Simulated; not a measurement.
# Charge state −1 of V_Al in AlH3 (R-3c), part 2 of 2

Wanted: the geometry of V_Al at charge −1 in AlH3 (R-3c), and the states that it brings. We take a cell of 64 host atoms with 1 Al taken out.

Plane-wave PAW DFT, PBEsol; relaxation and single points of a defect supercell at fixed charge in a uniform background.

So far: Starting point; Geometry, PBEsol.

### 2. Geometry, PBEsol (continued)

Level of this step: plane-wave PAW DFT, PBEsol; relaxation of all atoms of a defect supercell at fixed charge in a uniform background.

The steps of the relaxation (22 of 30):

```
step  energy less that of the first step (eV)  largest force component (eV/Å)
   1                                   0.0000                          1.2982
   2                                  -0.8303                          0.4489
   4                                  -1.0455                          0.0736
   5                                  -1.0672                          0.0851
   7                                  -1.1771                          0.3121
   8                                  -1.4320                          0.5850
   9                                  -1.8308                          0.4596
  11                                  -2.0471                          0.7597
  12                                  -2.2542                          0.8995
  13                                  -2.5066                          0.8350
  15                                  -2.8054                          0.5557
  16                                  -2.8903                          0.8449
  18                                  -2.9852                          0.1737
  19                                  -2.9898                          0.1961
  20                                  -3.0065                          0.0668
  22                                  -3.0122                          0.1700
  23                                  -2.9680                          0.2659
  24                                  -3.0144                          0.0768
  26                                  -3.0161                          0.0173
  27                                  -3.0162                          0.0167
  29                                  -3.0163                          0.0018
  30                                  -3.0163                          0.0018
```

Relaxation steps 10, 21, 23 were tried and not accepted.

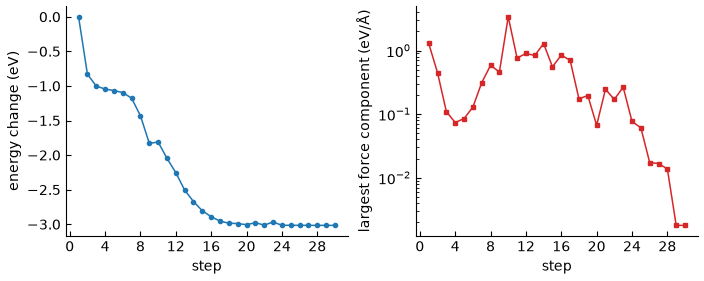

Energy and largest force along the relaxation.

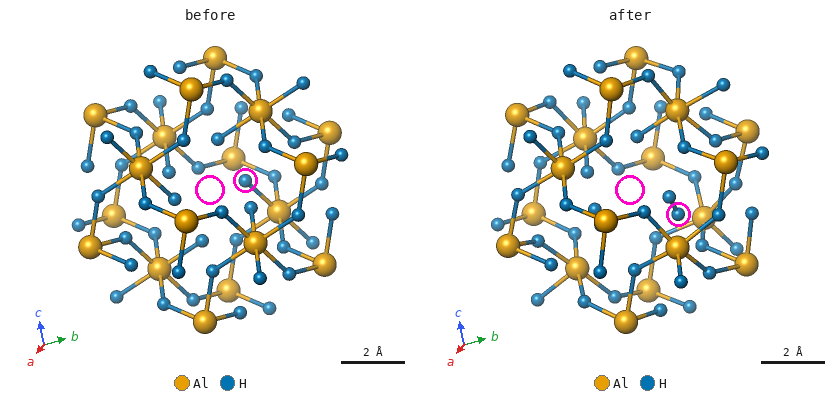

Before and after: the atoms that start within 5 Å of the centre. H23, which moves most, is ringed if it is among them. A ring with no atom in it marks the empty centre.

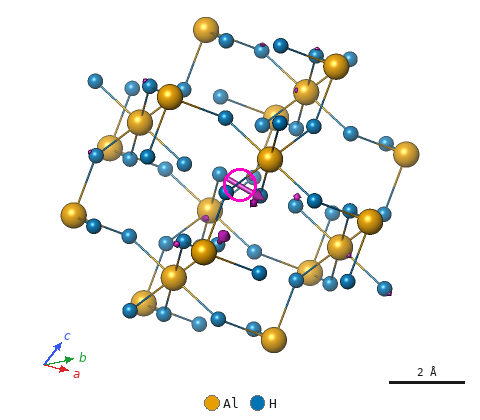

Displacements in the relaxation from the typed sites near the centre, scaled, the mean shift taken out; the longest in the cell stands for 2.20 Å. A ring marks the centre wherever it is empty.

The atoms that moved most (Å, from the sites as typed, ahead of the random displacement, the mean shift of all atoms taken out):

```
atom      dx      dy      dz  length
 H23   0.551   1.420   1.582   2.196
 H38   0.584  -0.614   0.809   1.171
 H43   0.052   0.227  -0.402   0.465
 H56  -0.065  -0.313   0.180   0.367
Al17  -0.106   0.207  -0.232   0.328
 H39   0.223  -0.052  -0.193   0.299
 H19  -0.041   0.217  -0.110   0.247
Al49   0.049   0.180   0.117   0.220
```

The largest force component ends at 0.0018 eV/Å, within the tolerance of 0.01 eV/Å. The energy fell by 3.02 eV, counted from the randomly displaced start.

The atoms nearest to the centre after the run:

```
atom  distance (Å)
 H38         1.473
 H43         1.588
 H56         1.665
 H28         1.789
 H13         1.793
 H23         1.816
 H48         3.020
 H21         3.025
 H52         3.049
Al41         3.075
```

Among the atoms that came to bonding distance: H43–H38 0.87 Å (from 2.42); H23–H56 0.79 Å (from 2.42).

### 3. Levels and charges at this geometry

The relaxed structure is kept and the sampling changed to a 2×2×2 shifted mesh. This run also reports how far each state near the gap is spread, and the spin density at the nuclei.

The sampling is now a 2×2×2 shifted mesh.

The input, qm1_M2.point/input.yaml:

```yaml
crystal:
  checkpoint: "../qm1_M2.relax.run"
  host: checkpoint
total_charge: -1
basis:
  ecutwfc: 420
  xc_grid: 2
hamiltonian:
  xc: pbesol
kpoints:
  mp_grid: { grid: [2, 2, 2], shift: [0.5, 0.5, 0.5] }
magnetization:
  spin_polarized: true
  initial_magnetization: 2
  spin_locking: { lock_magnetization: hard }
scf:
  occupations: { method: fermi_dirac, width: 0.01 }
  max_iter: 100
output:
  forces: true
  eigenvalues: true
  charged_corrections:
    epsilon: [4.97, 4.97, 5.17]
    static_epsilon: [11.61, 11.61, 14.44]
    defect_position: [0.5, 0.5, 0.5]
  eigenstates: { localisation: true }
  populations: true
  efg: {}
  band_densities: [{ bands: [v1, v1] }, { bands: [c1, c1] }]
  write_density: true
  write_potential: true
  volumetric_format: npy
checkpoint:
  read: "../qm1_M2.relax.run"
  write: "../qm1_M2.point.run"
  compress: false
  write_wavefunctions: false
  write_every: 100000
```

Started as:

```sh
> dft run input.yaml --threads 2 --pin off --max-ram 3768MiB --backend cpu --events-out ev --progress --plain --runs-dir out
```

Numbers of over 12 decimals in the logs are rounded to 6 here.

What it wrote:

```text
[...]
crystal.checkpoint: the structure is that of <dir>, a `relax` run, at its step 30: its result, under pbesol at a charge of -1 e; 63 atoms read, 0 with a starting moment; crystal.structure_sha256 for this input is
[...]
Crystal: 63 atoms, lattice volume = 513.518 Å³
Basis set: ecut = 420 eV, 10017 PW (Γ), exchange–correlation on 128×128×128 points (8 copies of the dense FFT grid, shifted against one another)
Bands: 111, of which v1, the nominal top of the filled ones, is band 47 counted from 1 (46 counted from 0)
Symmetry: 1 space group operations
[...]
k-points: 4 of 8 (time reversal used)
[...]
Starting moments: Σ|m| = 2 μB on 63 of 63 sites; this step starts from the density that it was given
[...]
SCF iter   8: F=-8611.253133 eV  HF=-8611.253133 eV  |F-HF|=1.71e-10  |Δ(HF+E_count)|=   1.28e-8  Δρ=1.51e-7 (↑1.51e-7 ↓1.44e-7)  dr2=8.23e-10  dr2_m=2.32e-11  M=2.000 μB ∫|m|=2.021 μB  ethr=1.40e-11  ⟨swp⟩=6.5  Hψ=2810  notcnv=0
SCF 1 converged in 8 iterations: F = -8611.253133 eV  dr2 = 8.23e-10
[...]
SCF converged after 8 iterations
Stability checked in part: among states of this total moment the steps that led to this state did not find it unstable. No probe was made; neither looks for a lower state of another moment (fixed_total_moment; see scf.lower_state_search)
Magnetization: 2.0000 μB (48.0000 up, 46.0000 down)
Absolute magnetization: 2.0212 μB (∫|ρ↑−ρ↓|, with the PAW one-centre terms)
[...]
Per-site moments (μB) at R_I (Å): [(0.013345, 0.710775), (0.011634, 0.698362), (0.00478079, 0.712542), [... 60 left out ...]
Free energy (F): -8611.253133 eV
[...]
Internal energy: -8611.252379 eV  (E = F + TS)
E sigma→0 (E₀):  -8611.252756 eV
Entropy (-TS):   -0.000754 eV (-0.012 meV/atom)
Fermi energy:    4.295823 (↑ 4.622984, ↓ 2.871971) eV
[...]
--- Forces (eV/Å), atoms counted from 1 ---
  atom   1  Al     0.00401108    -0.04426963    -0.07644502
  atom   2  Al    -0.01345597     0.00059176     0.02771553
  [... 10 atoms left out ...]
  atom  13  H     -0.02383275     0.03863464     0.04143849
  [... 7 atoms left out ...]
  atom  21  H     -0.08998457     0.01791677    -0.00965945
  [... 1 atom left out ...]
  atom  23  H      0.05330223    -0.04728895     0.00568944
  [... 4 atoms left out ...]
  atom  28  H      0.05478778     0.08519409    -0.10910556
  [... 9 atoms left out ...]
  atom  38  H     -0.07075182     0.02900069    -0.06164709
  [... 2 atoms left out ...]
  atom  41  Al    -0.08023826     0.05730398    -0.10629708
  [... 1 atom left out ...]
  atom  43  H     -0.07261561    -0.04336484     0.02885815
  [... 4 atoms left out ...]
  atom  48  H      0.06425490    -0.03286808     0.01262229
  [... 3 atoms left out ...]
  atom  52  H     -0.03758085     0.02744018    -0.01903075
  [... 3 atoms left out ...]
  atom  56  H      0.03501182    -0.07385622    -0.09090604
  [... 7 atoms left out ...]
  max |Σ_I F_I| component: 6.91e-6 eV/Å
--- PAW observables at the nuclei: V_zz in 10²¹ V/m², potentials from the cell's mean, atoms counted from 1 ---
  [... 24 lines on atoms farther from the defect left out ...]
  atom  13  H  V_zz =    +0.970795   η = 0.0227   by run symmetry: allowed
            electrostatic potential = -39.723438 V   contact ρ = 2.811884 e/Å³   contact ρ_s (e/Å³): all electrons +0.014174, valence +0.014246
  [... 14 lines on atoms farther from the defect left out ...]
  atom  21  H  V_zz =    +0.850374   η = 0.3552   by run symmetry: allowed
[...]
atom  23  H  V_zz =    +2.460430   η = 0.1302   by run symmetry: allowed
[...]
atom  28  H  V_zz =    +0.897172   η = 0.0230   by run symmetry: allowed
[...]
atom  38  H  V_zz =    +1.624695   η = 0.0948   by run symmetry: allowed
[...]
atom  41  Al V_zz =    +1.114395   η = 0.1511   by run symmetry: allowed
[...]
atom  43  H  V_zz =    +1.780123   η = 0.0571   by run symmetry: allowed
[...]
atom  48  H  V_zz =    +1.178781   η = 0.2270   by run symmetry: allowed
[...]
atom  52  H  V_zz =    +1.053887   η = 0.2647   by run symmetry: allowed
[...]
atom  56  H  V_zz =    +2.445932   η = 0.1192   by run symmetry: allowed
[...]
F Makov-Payne    = n/a  (the rows are of the electrons' constant alone; dft place-levels tells what screens the charge)
[...]
--- Band table (eV; the first three rows and the last of 8) ---
[...]
[... further k-points left out ...]
--- Löwdin populations: 63 sites ---
  site symbol       q [e]    m [muB]
     0     Al      2.4035     0.0746
     1     Al      2.4015     0.0673
  [... 10 atoms left out ...]
    12      H      1.2195     0.0059
  [... 7 atoms left out ...]
    20      H      1.1974    -0.0007
  [... 1 atom left out ...]
    22      H      0.9433     0.0092
  [... 4 atoms left out ...]
    27      H      1.2122     0.0074
  [... 9 atoms left out ...]
    37      H      1.0074     0.1305
  [... 2 atoms left out ...]
    40     Al      2.4637     0.2959
  [... 1 atom left out ...]
    42      H      1.0427     0.0795
  [... 4 atoms left out ...]
    47      H      1.1849     0.0036
  [... 3 atoms left out ...]
    51      H      1.2018    -0.0005
  [... 3 atoms left out ...]
    55      H      0.9297     0.0034
  [... 7 atoms left out ...]
  spilling = 0.009633 (of n_electrons = 94.000000)
--- Band densities, each state counted as filled ---
  window                                       electrons  max residual (eV)  cut levels
  bands: [v1, v1]                    1.000000 + 1.000000             3.4e-4           0
  bands: [c1, c1]                    1.000000 + 1.000000             3.5e-4           0
```

Elapsed: 69 s, on 2 threads of Arm Neoverse V1, shared host; peak memory 1.2 GiB.

Under PBEsol at a 2×2×2 shifted mesh the largest force component on this structure is 0.20 eV/Å, so it isn't at rest in these settings.

States next to the filling edge at the first k-point, on the run's own zero (eigenstates.tsv). The participation number counts the atoms that a state is spread over, of 63; bands count from 0.

```
spin  band  energy (eV)  occupation  participation  largest share on  share
down    40        0.623        1.00           36.7               H30   0.06
down    41        0.850        1.00           31.1               H61   0.06
down    42        0.881        1.00           25.0               H60   0.08
down    43        0.911        1.00           28.3               H51   0.07
down    44        1.142        1.00           11.5               H28   0.21
down    45        1.528        1.00            8.7               H13   0.26
down    46        4.002        0.00           28.4               H38   0.09
down    47        4.486        0.00           43.4               H38   0.05
down    48        4.818        0.00           53.4              Al41   0.03
down    49        4.948        0.00           53.9              Al26   0.04
down    50        5.058        0.00           54.4              Al50   0.04
  up    42        0.838        1.00           26.4               H60   0.09
  up    43        0.873        1.00           26.6               H51   0.07
  up    44        1.095        1.00           11.5               H28   0.21
  up    45        1.487        1.00            8.9               H13   0.25
  up    46        3.352        1.00           15.5               H38   0.16
  up    47        4.229        1.00           46.9               Al2   0.04
  up    48        4.656        0.04           52.1              Al17   0.04
  up    49        4.838        0.00           56.0              Al26   0.03
  up    50        4.922        0.00           53.8              Al50   0.04
  up    51        5.338        0.00           49.8              Al17   0.05
  up    52        5.622        0.00           50.7              Al17   0.04
```

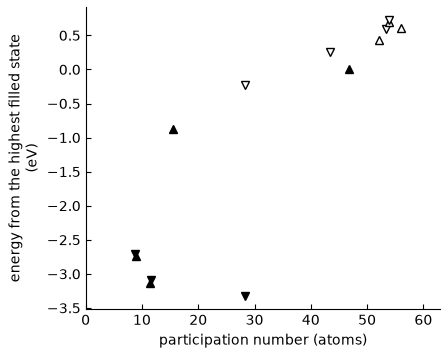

States next to the filling edge at the first k-point: energy against spread. Filled marks are occupied, open marks empty; triangles up and down are the spins.

Under PBEsol at the first k-point of a 2×2×2 shifted mesh, the highest filled state is spin up, spread over 47 of 63 atoms, and the lowest empty one, 0.23 eV below it, is spin down, spread over 28 of 63 atoms.

Valence electrons by atom (Löwdin), nearest atoms first, with the excess over far atoms of the same element, which can also hold differences between inequivalent host sites (the log counts sites from 0):

```
atom  distance from the centre (Å)  electrons  excess
 H38                          1.47      1.007  -0.194
 H43                          1.59      1.043  -0.159
 H56                          1.67      0.930  -0.272
 H28                          1.79      1.212   0.011
 H13                          1.79      1.220   0.018
 H23                          1.82      0.943  -0.258
 H48                          3.02      1.185  -0.016
 H21                          3.02      1.197  -0.004
```

The atoms' spheres hold 0.48 of the 2 μB, none over 0.04 μB.

Isotropic hyperfine couplings from the contact spin densities (Fermi contact term with core polarisation, no dipolar part), the largest:

```
atom  isotope  distance from the centre (Å)  contact spin density (e/Å³)  A (MHz)
Al33     27Al                          3.22                         3.77    325.3
Al41     27Al                          3.08                         3.52    304.4
Al17     27Al                          3.49                         2.00    173.2
Al10     27Al                          4.30                         1.88    162.1
 Al1     27Al                          5.34                         1.85    159.6
Al34     27Al                          4.30                         1.84    159.0
 Al2     27Al                          6.18                         1.82    157.3
Al50     27Al                          4.61                         1.78    153.4
Al18     27Al                          4.34                         1.70    146.6
Al49     27Al                          3.40                         1.66    143.5
```

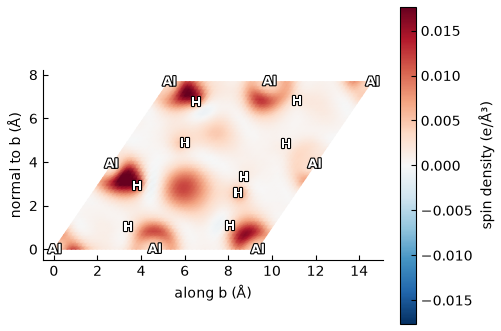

Spin density in the bc plane at fractional x = 0.500, through the centre, with atoms of H and Al within 0.45 Å of it.

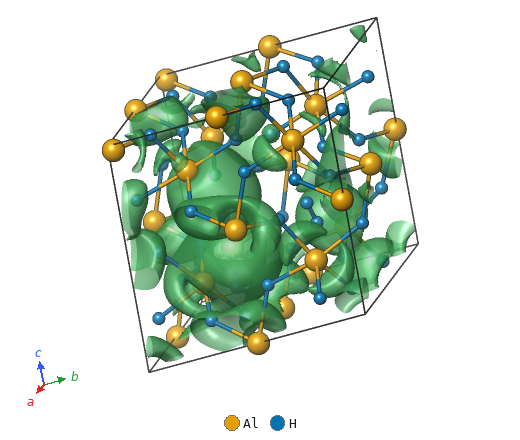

Surfaces of spin density = ±0.0081 e/Å³, which hold about 50 % of the integral of its size. The two colours are the two signs.

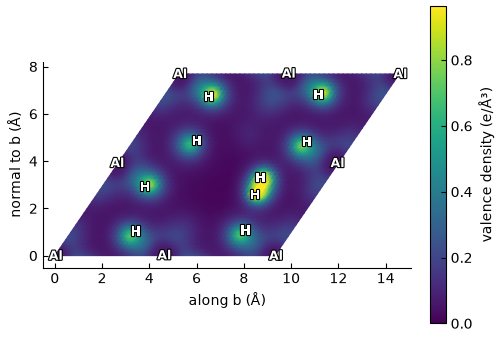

Valence density in the bc plane at fractional x = 0.500, through the centre, with atoms of H and Al within 0.45 Å of it. It is the smooth field of the valence electrons, not physical close to the nuclei.

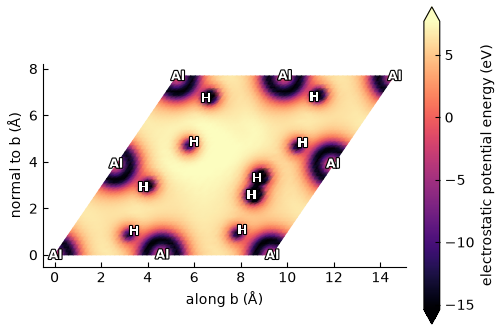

Electrostatic potential energy in the bc plane at fractional x = 0.500, through the centre, with atoms of H and Al within 0.45 Å of it. With pseudopotentials it is smooth inside the atoms' cores, unlike the true potential.

From the caveats of place-levels on the PBEsol run of this state at a 2×2×2 shifted mesh, each cut to its opening words:

- charge −1 (2 μB): how wide its charge is, is not read beside other atoms or cores, and a band state would take no correction
- charge −1 (2 μB): its alignment with the host at atomic sites is doubtful: the mean over the far sites moves by +0.0618 eV from their farther parts to their nearer, more than [...]
- charge −1 (2 μB): the host's ions (past the first shell or, of a walk that freed a part, those that it held) aren't shown at rest: they stand up to 0.309 Å off their sites, 0.73 [...]
- charge −1 (2 μB): its displacements don't fall off away from the defect: farther atoms stand 0.065 Å off the host's places
- charge −1 (2 μB): its moments are held at its close (magnetization.spin_locking), by a field of 0.311 eV a Bohr magneton, and its energy and levels are of the state that this [...]

### 4. Outcome

```
charge                                                                 : −1
total moment                                                           : 2.00 μB, locked in the input
energy over the lowest state of this charge, uncorrected               : 1.96 eV
energy gained in the first finished relaxation of this state as set up : 3.02 eV, from the randomly displaced start
largest displacement from the ideal sites                              : 2.20 Å
atoms nearest to the centre                                            : H 1.47, H 1.59, H 1.67, H 1.79, H 1.79, H 1.82 Å
highest filled state at the first k-point                              : spin up, spread over 47 of 63 atoms
lowest empty state at the first k-point                                : 0.23 eV below it, spin down, spread over 28 of 63 atoms
```

What this shows: At charge −1 the cell relaxes by 3.02 eV from its start (a figure that depends in part on that start) in its first finished relaxation; after the last one (PBEsol) atoms stand up to 2.20 Å from the ideal sites; at the first k-point the highest filled state is spread over 47 of 63 atoms and the lowest empty one lies 0.23 eV below it. place-levels (PBEsol) holds charge −1 at 0 μB (lowest) and 2 μB (1.76 eV over the lowest), and puts (0/−1) at 2.16 eV (with band filling) (no change of the lowest state) and (−1/−2) at 2.33 eV (with band filling) above the valence top, with a gap of 2.33 eV. Another run of this charge, with another spin or start, lies 1.96 eV lower under PBEsol at a 2×2×2 shifted mesh, so this is not the ground state. The energy fell by 3.016 eV from the randomly displaced start; against the sites as typed, H23 ends farthest off, by 2.20 Å, once the mean shift is taken out. Under PBEsol the spin or a carrier reads as spread out; as far as it is, those hyperfine couplings shrink as the cell grows and aren't those of a centre alone. What this leaves open: the images are only 8.7 Å apart; PBEsol makes the gap too small and tends to spread out bound carriers; force components of up to 0.20 eV/Å remain in a run at the final settings.

[Logs are printed without paths, hosts, clocks, repeated set-up lines and the standing remarks that a program may print on its own settings, such as how far it seeks lower states.]

[Hosts, paths, dates, database ids (printed as entryN), source tags and the programs' standing remarks are cut or masked in the printed files.]

[A defect's name tells the site on which it was built; relaxed atoms can leave that site.]

[For some hosts the program warned that the k-mesh of the response run may be too coarse for force constants and the static dielectric constant; such warnings are not shown here.]
